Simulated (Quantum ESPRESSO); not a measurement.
## Angle-resolved view of monolayer T-MgBr2, strain -4 %

How far below the vacuum do the levels of monolayer T-MgBr2, strain -4 % lie, and where along the normal do they sit?

Program: Quantum ESPRESSO 7.5. Level of theory: DFT, PBEsol, plane waves, ultrasoft GBRV pseudopotentials, scalar-relativistic. Results are calculated unless marked as measured.

## Step 1: The structure

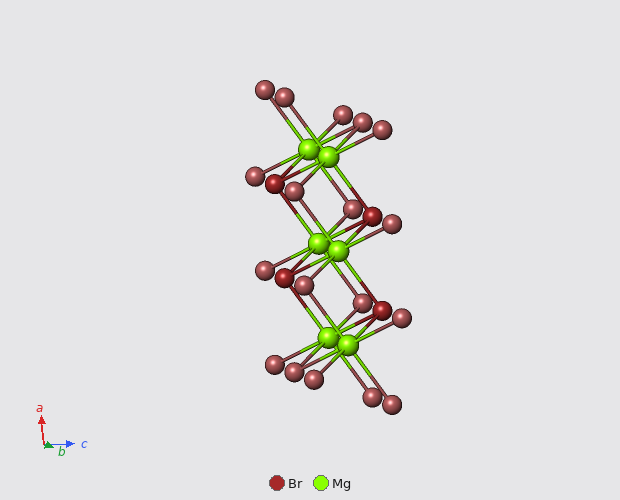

The cell as given, from the side, with the c axis across the page (bromine red, magnesium green). 2×1×1 cells are drawn. Some periodic images of atoms are drawn too.

The cell holds 3 atoms: 2 Br and 1 Mg. Its edges and angles: a = 3.658 Å, b = 3.658 Å, c = 18.130 Å, α = 90.0°, β = 90.0°, γ = 120.0°. It derives from MgBr2. How the cell was made: sheets cut from a layered crystal; 1 sheet; biaxial strain (%): -4. Regions: L1, 1 atom (1 Br); L2, 1 atom (1 Mg); L3, 1 atom (1 Br). Vacuum lies along c.

## Step 2: Relaxation

The cut or typed positions aren't at rest, and spectra shift with geometry, so the relaxation comes first. A dispersion term is on.

relax.in reads:

```
&control
  calculation = 'relax'
  prefix = 'pes'
  outdir = './tmp'
  pseudo_dir = './pp'
  tprnfor = .true.
  nstep = 45
  forc_conv_thr = 0.00117
/
&system
  ibrav = 0
  nat = 3
  ntyp = 2
  ecutwfc = 40.0
  ecutrho = 200.0
  occupations = 'smearing'
  nbnd = 20
  smearing = 'fd'
  degauss = 0.00147
  vdw_corr = 'dft-d3'
  dftd3_version = 4
/
&electrons
  conv_thr = 1.8e-08
  mixing_beta = 0.3
  electron_maxstep = 120
  mixing_mode = 'local-TF'
/
&ions
/
ATOMIC_SPECIES
Br 79.9040 br_pbesol_v1.4.uspp.F.UPF
Mg 24.3050 mg_pbesol_v1.4.uspp.F.UPF
CELL_PARAMETERS angstrom
 3.657600000 0.000000000 0.000000000
 -1.828800000 3.167574517 0.000000000
 0.000000000 0.000000000 18.130000000
ATOMIC_POSITIONS crystal
Br 0.333333333 0.666666667 0.586321015
Mg 0.000000000 0.000000000 0.500000000
Br 0.666666667 0.333333333 0.413678985
K_POINTS automatic
6 6 1 0 0 0
```

Started as:

```bash
OMP_NUM_THREADS=1 mpirun -n 4 pw.x -nk 4 -in relax.in > relax.out
```

The log of the run:

```text
Program PWSCF v.7.5 starts

     This program is part of the open-source Quantum ESPRESSO suite
     for quantum simulation of materials; please cite
         "P. Giannozzi et al., J. Phys.:Condens. Matter 21 395502 (2009);
         "P. Giannozzi et al., J. Phys.:Condens. Matter 29 465901 (2017);
         "P. Giannozzi et al., J. Chem. Phys. 152 154105 (2020);
          URL
     in publications or presentations arising from this work. More details at

     Parallel version (MPI & OpenMP), running on       4 processor cores
     Number of MPI processes:                 4
     Threads/MPI process:                     1

     MPI processes distributed on     1 nodes
     122959 MiB available memory on the printing compute node when the environment starts

     Current dimensions of program PWSCF are:
     Max number of different atomic species (ntypx) = 10
     Max number of k-points (npk) =  40000
     Max angular momentum in pseudopotentials (lmaxx) =  4
     Message from routine setup:
     using ibrav=0 with symmetry is DISCOURAGED, use correct ibrav instead

     K-points division:     npool     =       4
     Subspace diagonalization in iterative solution of the eigenvalue problem:
     a serial algorithm will be used

     G-vector sticks info
     --------------------
     sticks:   dense  smooth     PW     G-vecs:    dense   smooth      PW
     Sum         661     517    163                67703    48329    8037

     Using Slab Decomposition

     bravais-lattice index     =            0
     lattice parameter (alat)  =       6.9119  a.u.
     unit-cell volume          =    1417.4817 (a.u.)^3
     number of atoms/cell      =            3
     number of atomic types    =            2
     number of electrons       =        24.00
     number of Kohn-Sham states=           20
     kinetic-energy cutoff     =      40.0000  Ry
     charge density cutoff     =     200.0000  Ry
     scf convergence threshold =      1.8E-08
     mixing beta               =       0.3000
     number of iterations used =            8  local-TF  mixing
     energy convergence thresh.=      1.0E-04
     force convergence thresh. =      1.2E-03
     Exchange-correlation= SLA  PW   PSX  PSC
                           (   1   4  10   8   0   0   0)
     nstep                     =           45

     celldm(1)=   6.911862  celldm(2)=   0.000000  celldm(3)=   0.000000
     celldm(4)=   0.000000  celldm(5)=   0.000000  celldm(6)=   0.000000

     crystal axes: (cart. coord. in units of alat)
               a(1) = (   1.000000   0.000000   0.000000 )
               a(2) = (  -0.500000   0.866025   0.000000 )
               a(3) = (   0.000000   0.000000   4.956802 )

     reciprocal axes: (cart. coord. in units 2 pi/alat)
               b(1) = (  1.000000  0.577350 -0.000000 )
               b(2) = (  0.000000  1.154701  0.000000 )
               b(3) = (  0.000000 -0.000000  0.201743 )

     PseudoPot. # 1 for Br read from file:
     ./pp/br_pbesol_v1.4.uspp.F.UPF
     Pseudo is Ultrasoft + core correction, Zval =  7.0
     Generated by new atomic code, or converted to UPF format
     Using radial grid of  879 points,  6 beta functions with:
                l(1) =   0
                l(2) =   0
                l(3) =   1
                l(4) =   1
                l(5) =   2
                l(6) =   2
     Q(r) pseudized with  8 coefficients,  rinner =    1.200   1.200   1.200
                                                       1.200   1.200

     PseudoPot. # 2 for Mg read from file:
     ./pp/mg_pbesol_v1.4.uspp.F.UPF
     Pseudo is Ultrasoft, Zval = 10.0
     Generated by new atomic code, or converted to UPF format
     Using radial grid of  821 points,  7 beta functions with:
                l(1) =   0
                l(2) =   0
                l(3) =   0
                l(4) =   1
                l(5) =   1
                l(6) =   2
                l(7) =   2
     Q(r) pseudized with  8 coefficients,  rinner =    1.200   1.200   1.200
                                                       1.200   1.200

     atomic species   valence    mass     pseudopotential
     Br                7.00    79.90400     Br( 1.00)
     Mg               10.00    24.30500     Mg( 1.00)

     12 Sym. Ops., with inversion, found

   Cartesian axes

     site n.     atom                  positions (alat units)
         1        Br     tau(   1) = (  -0.0000000   0.5773503   2.9062773  )
         2        Mg     tau(   2) = (   0.0000000   0.0000000   2.4784011  )
         3        Br     tau(   3) = (   0.5000000   0.2886751   2.0505249  )

     --------------------------------------------
     DFT-D3 Dispersion Correction (3-body terms):
     --------------------------------------------
       Reference C6 values for interpolation:

         atom   Coordination number   C6
         Mg         0.000          1366.75
         Mg         0.963           902.54
         Mg         1.950           351.12
         Br         0.000           334.26
         Br         0.997           338.48

       Values used:

         atom   Coordination number  R0_AB[au]  C6      C8
         Br         3.449            3.181    338.47  21401.43
         Mg         7.047            3.292    351.12  31436.69
         Br         3.449            3.181    338.47  21401.43

         Molecular C6 ( Ry / a.u.^6 ) =      3020.53

     number of k points=     7  Fermi-Dirac smearing, width (Ry)=  0.0015
                       cart. coord. in units 2pi/alat
        k(    1) = (   0.0000000   0.0000000   0.0000000), wk =   0.0555556
        k(    2) = (   0.0000000   0.1924501   0.0000000), wk =   0.3333333
        k(    3) = (   0.0000000   0.3849002   0.0000000), wk =   0.3333333
        k(    4) = (   0.0000000  -0.5773503   0.0000000), wk =   0.1666667
        k(    5) = (   0.1666667   0.2886751   0.0000000), wk =   0.3333333
        k(    6) = (   0.1666667   0.4811252   0.0000000), wk =   0.6666667
        k(    7) = (   0.3333333   0.5773503   0.0000000), wk =   0.1111111

     Dense  grid:    67703 G-vectors     FFT dimensions: (  32,  32, 160)

     Smooth grid:    48329 G-vectors     FFT dimensions: (  27,  27, 144)

     Estimated max dynamical RAM per process >     109.48 MB

     Estimated total dynamical RAM >     388.32 MB

     Initial potential from superposition of free atoms

     starting charge      23.6997, renormalised to      24.0000

     negative rho (up, down):  4.134E-04 0.000E+00
     Starting wfcs are   13 randomized atomic wfcs +    7 random wfcs

     total cpu time spent up to now is        2.8 secs

[...]
ewald contribution        =     186.48929479 Ry
     DFT-D3 Dispersion         =      -0.03516912 Ry

     convergence has been achieved in   9 iterations

[...]
Forces acting on atoms (cartesian axes, Ry/au):

     atom    1 type  1   force =     0.00000000    0.00000000   -0.00119504
     atom    2 type  2   force =     0.00000000    0.00000000    0.00000000
     atom    3 type  1   force =    -0.00000000   -0.00000000    0.00119504

     Total force =     0.001690     Total SCF correction =     0.000019
     Energy error            =      1.2E-05 Ry
     Gradient error          =      1.2E-03 Ry/Bohr

     number of scf cycles    =   4
     number of bfgs steps    =   3

     energy             old  =    -206.5026227627 Ry
     energy             new  =    -206.5026347121 Ry

     CASE: energy            _new < energy            _old

     new trust radius        =       0.0060879989 bohr
     new conv_thr            =       0.0000000002 Ry

ATOMIC_POSITIONS (crystal)
Br               0.3333333330        0.6666666670        0.5858740824
Mg              -0.0000000000       -0.0000000000        0.5000000000
Br               0.6666666670        0.3333333330        0.4141259176

     XML data file
     NEW-OLD atomic charge density approx. for the potential

[...]
per-process dynamical memory:    59.7 Mb

     Self-consistent Calculation

[...]
Threshold (ethr) on eigenvalues was too large:
     Diagonalizing with lowered threshold

[...]
total energy              =    -206.50264462 Ry
[...]
iteration #  2     ecut=    40.00 Ry     beta= 0.30
     Davidson diagonalization with overlap
     ethr =  9.30E-09,  avg # of iterations =  1.0

[...]
total cpu time spent up to now is       61.8 secs

     total energy              =    -206.50264393 Ry
     estimated scf accuracy    <       0.00000155 Ry

     iteration #  3     ecut=    40.00 Ry     beta= 0.30
     Davidson diagonalization with overlap
     ethr =  6.47E-09,  avg # of iterations =  2.3

     negative rho (up, down):  7.705E-05 0.000E+00

     total cpu time spent up to now is       63.4 secs

     total energy              =    -206.50264424 Ry
     estimated scf accuracy    <       0.00000007 Ry

     iteration #  4     ecut=    40.00 Ry     beta= 0.30
     Davidson diagonalization with overlap
     ethr =  2.95E-10,  avg # of iterations =  4.9

     negative rho (up, down):  7.583E-05 0.000E+00

     total cpu time spent up to now is       65.3 secs

     total energy              =    -206.50264427 Ry
     estimated scf accuracy    <       0.00000004 Ry

     iteration #  5     ecut=    40.00 Ry     beta= 0.30
     Davidson diagonalization with overlap
     ethr =  1.54E-10,  avg # of iterations =  1.7

     negative rho (up, down):  7.583E-05 0.000E+00

     total cpu time spent up to now is       67.1 secs

     total energy              =    -206.50264425 Ry
     estimated scf accuracy    <          4.9E-09 Ry

     iteration #  6     ecut=    40.00 Ry     beta= 0.30
     Davidson diagonalization with overlap
     ethr =  2.02E-11,  avg # of iterations =  4.6

     negative rho (up, down):  7.728E-05 0.000E+00

     total cpu time spent up to now is       69.0 secs

     total energy              =    -206.50264425 Ry
     estimated scf accuracy    <          1.8E-09 Ry

     iteration #  7     ecut=    40.00 Ry     beta= 0.30
     Davidson diagonalization with overlap
     ethr =  7.32E-12,  avg # of iterations =  2.7

     negative rho (up, down):  7.809E-05 0.000E+00

     total cpu time spent up to now is       70.9 secs

     total energy              =    -206.50264425 Ry
     estimated scf accuracy    <          1.0E-09 Ry

     iteration #  8     ecut=    40.00 Ry     beta= 0.30
     Davidson diagonalization with overlap
     ethr =  4.16E-12,  avg # of iterations =  2.3

     negative rho (up, down):  7.961E-05 0.000E+00

     total cpu time spent up to now is       72.9 secs

     total energy              =    -206.50264425 Ry
     estimated scf accuracy    <          3.6E-10 Ry

     iteration #  9     ecut=    40.00 Ry     beta= 0.30
     Davidson diagonalization with overlap
     ethr =  1.51E-12,  avg # of iterations =  3.7

     negative rho (up, down):  8.031E-05 0.000E+00

     total cpu time spent up to now is       74.3 secs

     End of self-consistent calculation

          k = 0.0000 0.0000 0.0000 (  5979 PWs)   bands (ev):

[...]
4.4667   5.5629   5.9187   5.9187

          k = 0.0000 0.1925 0.0000 (  6018 PWs)   bands (ev):

[...]
4.6226   5.1846   5.5860   6.0473

          k = 0.0000 0.3849 0.0000 (  6062 PWs)   bands (ev):

[...]
5.0340   5.6946   5.8872   6.4052

          k = 0.0000-0.5774 0.0000 (  6074 PWs)   bands (ev):

   -77.2352 -44.2037 -44.1994 -44.1886 -16.7023 -16.5701  -7.2575  -6.7399
    -5.0609  -4.5552  -4.3949  -3.9711   2.0334   3.1180   3.3413   4.7780
     6.2554   6.5901   6.7128   7.1014

          k = 0.1667 0.2887 0.0000 (  6049 PWs)   bands (ev):

   -77.2353 -44.2013 -44.1992 -44.1890 -17.0494 -16.6961  -6.6001  -5.7332
    -5.2686  -4.3239  -4.2972  -4.0018   3.2472   3.8031   3.8540   4.8030
     5.0750   5.4029   5.5047   6.0781

          k = 0.1667 0.4811 0.0000 (  6086 PWs)   bands (ev):

   -77.2352 -44.2030 -44.2002 -44.1886 -16.7196 -16.5571  -6.9511  -6.4599
    -5.3636  -5.0175  -4.5066  -4.2199   2.7273   3.7788   4.2257   5.0826
     5.7048   6.0537   6.6098   6.9146

          k = 0.3333 0.5774 0.0000 (  6033 PWs)   bands (ev):

   -77.2352 -44.2020 -44.2020 -44.1885 -16.5568 -16.5568  -6.6631  -6.1837
    -6.1837  -5.6388  -4.4504  -4.4504   2.8890   4.2079   4.2079   6.5846
     6.7124   6.8282   6.8282   7.2577

     the Fermi energy is    -0.5011 ev

!    total energy              =    -206.50264425 Ry
     estimated scf accuracy    <          4.0E-11 Ry
     smearing contrib. (-TS)   =       0.00000000 Ry
     internal energy E=F+TS    =    -206.50264425 Ry

     The total energy is F=E-TS. E is the sum of the following terms:
     one-electron contribution =    -671.20904489 Ry
     hartree contribution      =     334.07939223 Ry
     xc contribution           =     -56.12943872 Ry
     ewald contribution        =     186.79163589 Ry
     DFT-D3 Dispersion         =      -0.03518876 Ry

     convergence has been achieved in   9 iterations

     negative rho (up, down):  8.031E-05 0.000E+00

     Forces acting on atoms (cartesian axes, Ry/au):

     atom    1 type  1   force =     0.00000000    0.00000000   -0.00036564
     atom    2 type  2   force =    -0.00000000    0.00000000    0.00000000
     atom    3 type  1   force =     0.00000000    0.00000000    0.00036564

     Total force =     0.000517     Total SCF correction =     0.000007
     Energy error            =      9.5E-06 Ry
     Gradient error          =      3.7E-04 Ry/Bohr

     bfgs converged in   5 scf cycles and   4 bfgs steps
     (criteria: energy <  1.0E-04 Ry, force <  1.2E-03 Ry/Bohr)

     End of BFGS Geometry Optimization

     Final energy             =    -206.5026442484 Ry

     File ./tmp/pes.bfgs deleted, as requested
Begin final coordinates

ATOMIC_POSITIONS (crystal)
Br               0.3333333330        0.6666666670        0.5858740824
Mg              -0.0000000000       -0.0000000000        0.5000000000
Br               0.6666666670        0.3333333330        0.4141259176
End final coordinates

     XML data file, charge density, pseudopotentials, collected wavefunctions

     Called by init_run:

     Called by electrons:

     Called by c_bands:

     Called by *egterg:

     Called by h_psi:
                                        0.00s GPU  (     511 calls)

     General routines

     Parallel routines

=------------------------------------------------------------------------------=
   JOB DONE.
=------------------------------------------------------------------------------=
```

Elapsed: 76 s, on 4 MPI ranks of Intel Xeon at 2.70GHz, shared host.

Step by step:

| step | energy less that of the first step (eV) | largest force (eV/Å) |
| --- | --- | --- |
| 1 | 0.0000 | 0.0632 |
| 2 | -0.0002 | 0.0552 |
| 3 | -0.0003 | 0.0449 |
| 4 | -0.0005 | 0.0307 |
| 5 | -0.0006 | 0.0094 |

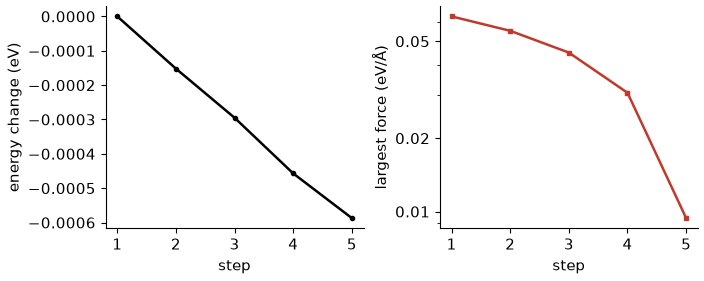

Energy and largest force along the relaxation.

The relaxed structure:

```xyz
3
Lattice="3.6576 0.0000 0.0000 -1.8288 3.1676 0.0000 0.0000 0.0000 18.1300" Properties=species:S:1:pos:R:3
Br    0.0000    2.1117   10.6219
Mg    0.0000    0.0000    9.0650
Br    1.8288    1.0559    7.5081
```

A gap read on the k-mesh alone can miss the band edges.

Numbers from this step:

```yaml
free_energy: -2809.6116 eV
fermi_energy: -0.5011 eV
gap_on_the_k_mesh: 4.886 eV
```

(Part 1 of 3 ends here.)

[Logs are printed without paths, hosts, clocks, repeated set-up lines and the standing remarks that a program may print on its own settings, such as how far it seeks lower states.]

[Hosts, paths, dates, database ids (printed as entryN), source tags and the programs' standing remarks are cut or masked in the printed files.]

[Maps of the electrostatic potential energy from the unnamed code leave out the sawtooth potential of an applied field or a dipole correction, so their vacuum need not be flat; work functions include it.]
